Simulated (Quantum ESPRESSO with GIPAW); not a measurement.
# KPO₃: ³¹P shift tensor and powder pattern

KPO₃, orthorhombic, space group Pnma (No. 62). The magnetic shielding tensors come from a GIPAW calculation (PBEsol, Quantum ESPRESSO), after the atoms had been relaxed in the given cell. Shifts (zero: 85 % H₃PO₄ in water) follow from the shieldings by a line fitted to 5 measured values of other solids, which scatter about it by 0.8 ppm. The plot shows what the P site would give in a powder that doesn't spin, from the shielding tensor alone; couplings to other nuclei are left out, and 3.8 ppm of broadening is added. The tensor is scaled by the slope of the line, as the shift is.

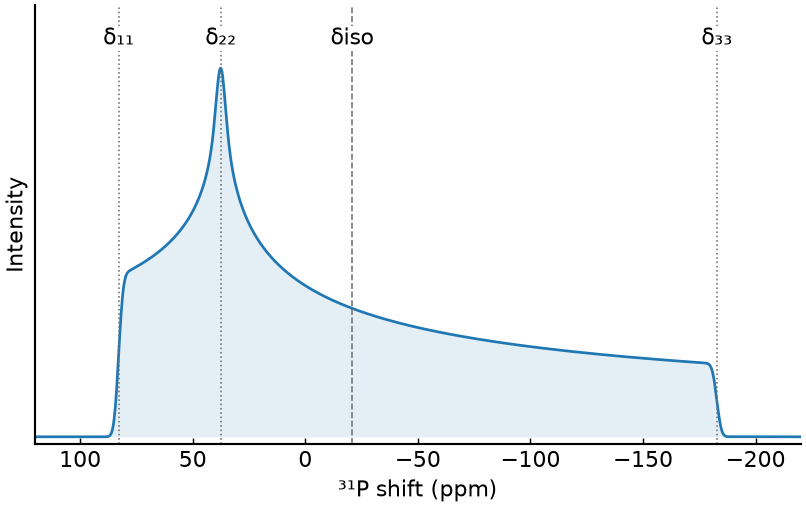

## Questions

1. At which shifts do the tensor's principal values lie?
2. Where would the line stand under fast magic-angle spinning?
3. How large is the span?

## Answers

1. 82.9, 37.6 and −182.8 ppm: the two ends and the peak between them.
2. At their mean, −20.8 ppm.
3. 265.7 ppm.

Each P atom has four O at 1.50 to 1.63 Å, two of them bridging.

Measured cost of this study's runs, whether or not they are used above (PBEsol, KPO3, 20 atoms, k-mesh 4×3×2, cutoff 55 Ry), all on 4 MPI ranks of Arm Neoverse V2, shared host:

| program | run | wall time |
| --- | --- | --- |
| Quantum ESPRESSO's pw.x | SCF | 2.7 min |
| Quantum ESPRESSO's gipaw.x | NMR shieldings | 17 min |

Each time is that of one step. Some steps read the files of earlier runs, which need not all be listed here.

[This study's Quantum ESPRESSO runs used a patched development version (8.0dev).]
